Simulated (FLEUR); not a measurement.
## EuAl2Si2: parallel and opposed starts

Does EuAl2Si2 prefer parallel or opposed moments?

Main program and level: FLEUR MaX-R8.1; PBE with U = 6 eV on Eu f; all-electron FLAPW, Dirac cores, scalar-relativistic bands.

## 1. The starting structure

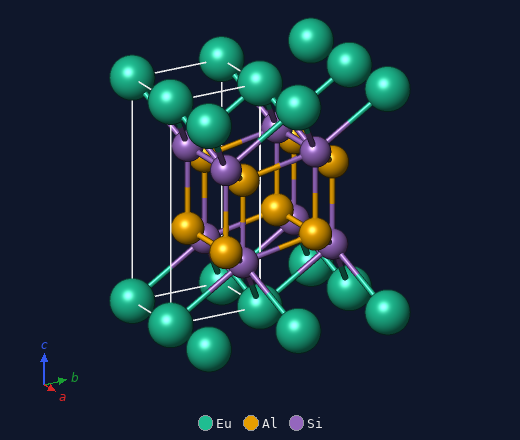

The starting structure, seen slightly off an axis (europium teal, aluminium orange, silicon purple). 2×2×1 cells are drawn. Bonds to atoms that aren't drawn are left out. Some periodic images of atoms are drawn too.

Coordinates:

```xyz
5
Lattice="4.1810 0.0000 0.0000 -2.0905 3.6209 0.0000 0.0000 0.0000 7.2590" Properties=species:S:1:pos:R:3 pbc="T T T"
Eu    0.0000    0.0000    0.0000
Al    0.0000    2.4139    4.5717
Al    2.0905    1.2070    2.6873
Si    0.0000    2.4139    1.8997
Si    2.0905    1.2070    5.3593
```

## 2. Run 1 (ferro +)

The parallel start comes first: it shows whether parallel moments hold. A Hubbard U acts on the open shell, since semilocal functionals spread its electrons too much.

The file n_mmp_mat seeds the f occupations with whole cubic orbitals by Hund's first rule, so that the U acts from the first pass. inpgen writes inp.xml from crystal.txt; cutoffs, mixing, functional, smearing and local orbitals are then set in the file. The k list default-1 (kpts.xml, not shown) is a Γ-centred 12×12×6 mesh; where the ranks do not divide the number of points, some are split in two of half the weight.

File inp.xml:

```
<?xml version="1.0" encoding="UTF-8" standalone="no"?>
<fleurInput fleurInputVersion="0.39">
   <comment>
      EuAl2Si2
   </comment>
   <calculationSetup>
      <cutoffs Kmax="3.6" Gmax="10.8" GmaxXC="10.8" numbands="0"/>
      <scfLoop itmax="120" minDistance="0.0001" maxIterBroyd="15" imix="Anderson" alpha="0.05" precondParam="0.0" spinf="2.0" sdNocoIR="T"/>
      <coreElectrons ctail="T" frcor="F" kcrel="0" coretail_lmax="0"/>
      <xcFunctional name="pbe" relativisticCorrections="F"/>
      <magnetism jspins="2"/>
      <soc l_soc="F" theta="0.0" phi="0.0" spav="F"/>
      <expertModes spex="0" secvar="F"/>
      <geometryOptimization l_f="F" forcealpha="1.0" forcemix="BFGS" epsdisp="0.00001" epsforce="0.00001"/>
      <ldaU l_linMix="F" mixParam="0.05" spinf="1.0"/>
   </calculationSetup>
   <cell>
      <bzIntegration valenceElectrons="31.0" mode="hist" fermiSmearingEnergy="0.00367493">
         <kPointListSelection listName="default-1"/>
         <xi:include xmlns:xi="http://www.w3.org/2001/XInclude" href="kpts.xml"> </xi:include>
      </bzIntegration>
      <xi:include xmlns:xi="http://www.w3.org/2001/XInclude" href="sym.xml"> </xi:include>
      <bulkLattice scale="1.0">
         <bravaisMatrix>
            <row-1>    7.9009449269337022     0.0000000000000000     0.0000000000000000</row-1>
            <row-2>   -3.9504724634763000     6.8424190206186664     0.0000000000000000</row-2>
            <row-3>    0.0000000000000000     0.0000000000000000    13.7175219384713998</row-3>
         </bravaisMatrix>
      </bulkLattice>
   </cell>
   <atomSpecies>
      <species name="Europium (7.001" element="Eu" atomicNumber="63">
         <mtSphere radius="2.8" gridPoints="925" logIncrement="0.014"/>
         <atomicCutoffs lmax="10" lnonsphr="8"/>
         <electronConfig flipSpins="F">
            <coreConfig>(1s1/2) (2s1/2) (2p1/2) (2p3/2) (3s1/2) (3p1/2) (3p3/2) (4s1/2) (3d3/2) (3d5/2) (4p1/2) (4p3/2) (4d3/2) (4d5/2)</coreConfig>
            <valenceConfig>(5s1/2) (5p1/2) (5p3/2) (6s1/2) (4f5/2) (4f7/2)</valenceConfig>
            <stateOccupation state="(4f5/2)" spinUp="3.0" spinDown="0.0"/>
            <stateOccupation state="(4f7/2)" spinUp="4.0" spinDown="0.0"/>
         </electronConfig>
         <energyParameters s="6" p="6" d="5" f="4"/>
         <ldaU l="3" U="6.0" J="0.0" l_amf="F"/>
         <lo type="SCLO" l="0" n="5" eDeriv="0"/>
         <lo type="SCLO" l="1" n="5" eDeriv="0"/>
      </species>
      <species name="Aluminum (Al)" element="Al" atomicNumber="13">
         <mtSphere radius="2.34" gridPoints="773" logIncrement="0.015"/>
         <atomicCutoffs lmax="8" lnonsphr="6"/>
         <electronConfig flipSpins="F">
            <coreConfig>(1s1/2) (2s1/2) (2p1/2) (2p3/2)</coreConfig>
            <valenceConfig>(3s1/2) (3p1/2) (3p3/2)</valenceConfig>
            <stateOccupation state="(3p1/2)" spinUp="0.166667" spinDown="0.166667"/>
            <stateOccupation state="(3p3/2)" spinUp="0.333333" spinDown="0.333333"/>
         </electronConfig>
         <energyParameters s="3" p="3" d="3" f="4"/>
      </species>
      <species name="Silicon (Si)" element="Si" atomicNumber="14">
         <mtSphere radius="2.34" gridPoints="773" logIncrement="0.015"/>
         <atomicCutoffs lmax="8" lnonsphr="6"/>
         <electronConfig flipSpins="F">
            <coreConfig>(1s1/2) (2s1/2) (2p1/2) (2p3/2)</coreConfig>
            <valenceConfig>(3s1/2) (3p1/2) (3p3/2)</valenceConfig>
            <stateOccupation state="(3p1/2)" spinUp="0.333333" spinDown="0.333333"/>
            <stateOccupation state="(3p3/2)" spinUp="0.666667" spinDown="0.666667"/>
         </electronConfig>
         <energyParameters s="3" p="3" d="3" f="4"/>
      </species>
   </atomSpecies>
   <atomGroups>
      <atomGroup species="Europium (7.001">
         <relPos label="                   1">.0000000000 .0000000000 .0000000000</relPos>
         <force calculate="T" relaxXYZ="TTT"/>
      </atomGroup>
      <atomGroup species="Aluminum (Al)">
         <relPos label="                   2">1.000/3.000 -1.000/3.000 -.3702000000</relPos>
         <relPos label="                   3">-1.000/3.000 1.000/3.000 .3702000000</relPos>
         <force calculate="T" relaxXYZ="TTT"/>
      </atomGroup>
      <atomGroup species="Silicon (Si)">
         <relPos label="                   4">1.000/3.000 -1.000/3.000 .2617000000</relPos>
         <relPos label="                   5">-1.000/3.000 1.000/3.000 -.2617000000</relPos>
         <force calculate="T" relaxXYZ="TTT"/>
      </atomGroup>
   </atomGroups>
   <output dos="F" band="F" slice="F">
      <bandDOS minEnergy="-.5*Htr" maxEnergy="0.5*Htr" sigma="0.015" storeEVData="T"/>
      <plotting iplot="0" polar="F">
         <plot TwoD="T" vec1="  1.0  0.0  0.0" vec2="  0.0  1.0  0.0" vec3="  0.0  0.0  1.0" zero="  0.0  0.0  0.0" file="plot"/>
      </plotting>
      <moessbauerParams electricFieldGradient="F" isomerShift="F" coreHyperfine="F" valenceHyperfine="F"/>
   </output>
</fleurInput>
```

File crystal.txt:

```
EuAl2Si2
&input film=F cartesian=F /
4.18099999999  0.00000000000  0.00000000000
-2.09050000000  3.62085221321  0.00000000000
0.00000000000  0.00000000000  7.25900000000
1.8897261246
1.0 1.0 1.0

5
63 0.00000000000  0.00000000000  0.00000000000 : 7.001
13 0.33333333333  0.66666666667  0.62980000000
13 0.66666666667  0.33333333333  0.37020000000
14 0.33333333333  0.66666666667  0.26170000000
14 0.66666666667  0.33333333333  0.73830000000

&kpt div1=12 div2=12 div3=6 gamma=T /
```

Run with:

```
OMP_NUM_THREADS=1 inpgen -f crystal.txt > inpgen.log  # inp.xml is then edited as shown
OMP_NUM_THREADS=1 mpirun -n 8 fleur_MPI > fleur.log
```

Output:

```text
Welcome to FLEUR        (www.flapw.de)
      MaX-Release 8.1          (www.max-centre.eu)

 ========== k-point set info ==========
 Selected k-point list: default-1
 k-point list type: mesh
 0 x 0 x 0
 Number of k points: 104

 ------------Calculation Setup---------------------------
 Number of MPI-tasks      :            8
 Number of PE/node        :            8
 Number of OMP-threads    :            1
 k-points in parallel     :            8
 pe's per k-point         :            1
 No of k-point loops      :           13
 Eigenvalue solver        :       lapack
 Number of basis functions:          636
 Approximate size of matrices (H+S) per k-point:         0.006 GB
 --------------------------------------------------------
 Iteration:     1   Distance:       7.02020652 me/bohr^3
 Iteration:     2   Distance:       5.86601191 me/bohr^3
 Iteration:     3   Distance:       4.47737536 me/bohr^3
 Iteration:     4   Distance:       2.96894499 me/bohr^3
 Iteration:     5   Distance:       1.56507011 me/bohr^3
 Iteration:     6   Distance:       1.34647510 me/bohr^3
 Iteration:     7   Distance:       0.33202754 me/bohr^3
 Iteration:     8   Distance:       0.27914545 me/bohr^3
 Iteration:     9   Distance:       0.13874414 me/bohr^3
 Iteration:    10   Distance:       0.02384031 me/bohr^3
 Iteration:    11   Distance:       0.02302104 me/bohr^3
 Iteration:    12   Distance:       0.00680533 me/bohr^3
 Iteration:    13   Distance:       0.00626256 me/bohr^3
 Iteration:    14   Distance:       0.00151174 me/bohr^3
 Iteration:    15   Distance:       0.00035670 me/bohr^3
 Iteration:    16   Distance:       0.00030937 me/bohr^3
 Iteration:    17   Distance:       0.00020218 me/bohr^3
 Iteration:    18   Distance:       0.00007443 me/bohr^3

 ********************************************************************
 Run finished successfully
 Stop message:
   all done
 ********************************************************************

--- out.xml (last complete iteration) ---
<iteration numberForCurrentRun="   18" overallNumber="   18">
         [... left out ...]
         <bandgap value="0.0117580555" units="eV"/>
         <sumValenceSingleParticleEnergies value="-2.1569754458" units="Htr"/>
         <FermiEnergy value="0.2385263273" units="Htr"/>
         <valenceDensity>
            <mtCharges spin="1">
               <mtCharge atomType="1" total="11.0784248" s="1.0499369" p="2.9351034" d="0.2412668" f="6.8504766"/>
               <mtCharge atomType="2" total="0.7160123" s="0.3230664" p="0.3365262" d="0.0512504" f="0.0043488"/>
               <mtCharge atomType="3" total="1.3002019" s="0.5358749" p="0.7323152" d="0.0293341" f="0.0021790"/>
            </mtCharges>
            <mtCharges spin="2">
               <mtCharge atomType="1" total="4.1409254" s="1.0404149" p="2.9032470" d="0.1805104" f="0.0150917"/>
               <mtCharge atomType="2" total="0.7272330" s="0.3259966" p="0.3440967" d="0.0518137" f="0.0044762"/>
               <mtCharge atomType="3" total="1.3247377" s="0.5440269" p="0.7522423" d="0.0261415" f="0.0019074"/>
            </mtCharges>
            <spinDependentCharge spin="1" total="19.0079593" interstitial="3.8971062" mtSpheres="15.1108531"/>
            <spinDependentCharge spin="2" total="11.9920407" interstitial="3.7471740" mtSpheres="8.2448667"/>
            <totalCharge value="31.0000000000"/>
         </valenceDensity>
         [... left out ...]
         <allElectronCharges>
            <spinDependentCharge spin="1" total="62.0079592" interstitial="3.9006641" mtSpheres="58.1072951"/>
            <spinDependentCharge spin="2" total="54.9920407" interstitial="3.7507383" mtSpheres="51.2413024"/>
            <totalCharge value="116.9999999332"/>
         </allElectronCharges>
         <magneticMomentsInMTSpheres units="muBohr">
            <globalMagMoment atomType="1" vec="0.00000   0.00000   6.93750"/>
            <localMagMoment atomType="1" vec="0.00000   0.00000   6.93750"/>
            <globalMagMoment atomType="2" vec="0.00000   0.00000  -0.01122"/>
            <localMagMoment atomType="2" vec="0.00000   0.00000  -0.01122"/>
            <globalMagMoment atomType="3" vec="0.00000   0.00000  -0.02454"/>
            <localMagMoment atomType="3" vec="0.00000   0.00000  -0.02454"/>
         </magneticMomentsInMTSpheres>
         <moessbauerParams unitsHFF="kG" unitsIS="e/bohr^3" unitsEFG="Htr/bohr^2">
         </moessbauerParams>
         <totalEnergy value="   -11918.2471766144" units="Htr">
            <sumOfEigenvalues value="    -7251.4761182384">
               <coreElectrons value="-7249.3191427926"/>
               <valenceElectrons value="-2.1569754458"/>
            </sumOfEigenvalues>
            <densityCoulombPotentialIntegral value="-19699.8265934668"/>
            <densityEffectivePotentialIntegral value="-20120.4063184627"/>
            <chargeDenXCDenIntegral value="-322.7523548486"/>
            <FockExchangeEnergyValence value="0.0000000000"/>
            <FockExchangeEnergyCore value="0.0000000000"/>
            <atomTypeDependentContributions atomType="1">
               <electronNucleiInteractionDifferentMTs value="13304.8719679442"/>
               <MadelungTerm value="-26.1862682781"/>
            </atomTypeDependentContributions>
            <atomTypeDependentContributions atomType="2">
               <electronNucleiInteractionDifferentMTs value="574.8163062641"/>
               <MadelungTerm value="-10.8749621781"/>
            </atomTypeDependentContributions>
            <atomTypeDependentContributions atomType="3">
               <electronNucleiInteractionDifferentMTs value="687.5788858110"/>
               <MadelungTerm value="-10.9224638600"/>
            </atomTypeDependentContributions>
            <dftUCorrection value="-0.7391290788"/>
            <tkbTimesEntropy value="0.0008251508"/>
            <freeEnergy value="-11918.2480017652"/>
            <extrapolationTo0K value="-11918.2475891898"/>
         </totalEnergy>
         <ldaUDensityMatrix>
            <densityMatrixFor spin="1" atomType="1" uIndex="1" l="3" U="6.00000000" J="0.00000000">
               (+0.98003,+0.00000) (+0.00000,+0.00000) (+0.00000,+0.00000) (+0.00000,-0.00112) (+0.00000,+0.00000) (+0.00000,+0.00000) (-0.00098,+0.00000)
               (+0.00000,+0.00000) (+0.97783,+0.00000) (+0.00000,+0.00000) (+0.00000,+0.00000) (+0.00000,-0.00273) (+0.00000,+0.00000) (+0.00000,+0.00000)
               (+0.00000,+0.00000) (+0.00000,+0.00000) (+0.97715,+0.00000) (+0.00000,+0.00000) (+0.00000,+0.00000) (+0.00000,+0.00273) (+0.00000,+0.00000)
               (+0.00000,+0.00112) (+0.00000,+0.00000) (+0.00000,+0.00000) (+0.98046,+0.00000) (+0.00000,+0.00000) (+0.00000,+0.00000) (+0.00000,+0.00112)
               (+0.00000,+0.00000) (+0.00000,+0.00273) (+0.00000,+0.00000) (+0.00000,+0.00000) (+0.97715,+0.00000) (+0.00000,+0.00000) (+0.00000,+0.00000)
               (+0.00000,+0.00000) (+0.00000,+0.00000) (+0.00000,-0.00273) (+0.00000,+0.00000) (+0.00000,+0.00000) (+0.97783,+0.00000) (+0.00000,+0.00000)
               (-0.00098,+0.00000) (+0.00000,+0.00000) (+0.00000,+0.00000) (+0.00000,-0.00112) (+0.00000,+0.00000) (+0.00000,+0.00000) (+0.98003,+0.00000)
            </densityMatrixFor>
            <densityMatrixFor spin="2" atomType="1" uIndex="1" l="3" U="6.00000000" J="0.00000000">
               (+0.00135,+0.00000) (+0.00000,+0.00000) (+0.00000,+0.00000) (+0.00000,+0.00097) (+0.00000,+0.00000) (+0.00000,+0.00000) (+0.00034,+0.00000)
               (+0.00000,+0.00000) (+0.00360,+0.00000) (+0.00000,+0.00000) (+0.00000,+0.00000) (+0.00000,+0.00046) (+0.00000,+0.00000) (+0.00000,+0.00000)
               (+0.00000,+0.00000) (+0.00000,+0.00000) (+0.00177,+0.00000) (+0.00000,+0.00000) (+0.00000,+0.00000) (+0.00000,-0.00046) (+0.00000,+0.00000)
               (+0.00000,-0.00097) (+0.00000,+0.00000) (+0.00000,+0.00000) (+0.00166,+0.00000) (+0.00000,+0.00000) (+0.00000,+0.00000) (+0.00000,-0.00097)
               (+0.00000,+0.00000) (+0.00000,-0.00046) (+0.00000,+0.00000) (+0.00000,+0.00000) (+0.00177,+0.00000) (+0.00000,+0.00000) (+0.00000,+0.00000)
               (+0.00000,+0.00000) (+0.00000,+0.00000) (+0.00000,+0.00046) (+0.00000,+0.00000) (+0.00000,+0.00000) (+0.00360,+0.00000) (+0.00000,+0.00000)
               (+0.00034,+0.00000) (+0.00000,+0.00000) (+0.00000,+0.00000) (+0.00000,+0.00097) (+0.00000,+0.00000) (+0.00000,+0.00000) (+0.00135,+0.00000)
            </densityMatrixFor>
         </ldaUDensityMatrix>
         <ldaUDensityMatrixConvergence>
            <distance spin="1" distance="0.000001"/>
            <distance spin="2" distance="0.000000"/>
         </ldaUDensityMatrixConvergence>
         <densityConvergence units="me/bohr^3">
            <chargeDensity spin="1" distance="0.0000519685"/>
            <chargeDensity spin="2" distance="0.0000463109"/>
            <overallChargeDensity distance="0.0000644291"/>
            <spinDensity distance="0.0000744295"/>
         </densityConvergence>
      </iteration>
```

Run time: 66 s. Hardware: 8 MPI ranks of Arm Neoverse V2, shared host; peak memory 0.65 GiB.

Spin moment in the muffin-tin sphere by atom:

```
atom  spin moment in the muffin-tin sphere (μB)
 Eu1                                       6.94
 Al2                                      -0.01
 Al3                                      -0.01
 Si4                                      -0.02
 Si5                                      -0.02
```

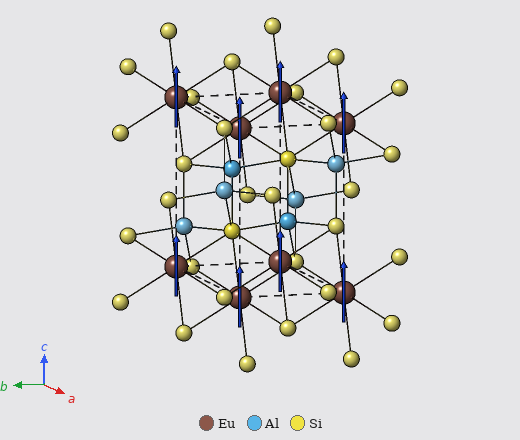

Spin moment in the muffin-tin sphere as arrows, the longest 6.94 μB. Up and down stand for the sign. Arrows give size and sign along the axis of quantisation, drawn up and down the page. Some periodic images of atoms are drawn too.

This step gave:

```
free energy                                                       : -324312.0498 eV
program's band gap on this mesh (in a metal only a level spacing) : 0.01176 eV
magnetization                                                     : 7.016 μB
final state                                                       : ferromagnetic
```

After 18 cycles the largest moment stands at 6.94 μB.

(Continued in part 2 of 3.)

[Logs and program files are shortened in this print: banners, set-up blocks, solver, clock and traceback lines can be left out without a mark of their own.]

[Logs are printed without paths, hosts, clocks, repeated set-up lines and the standing remarks that a program may print on its own settings, such as how far it seeks lower states.]

[Hosts, paths, dates, database ids (printed as entryN), source tags and the programs' standing remarks are cut or masked in the printed files.]

[Where a cell is said to come from a database of computed structures, the database is the Materials Project.]
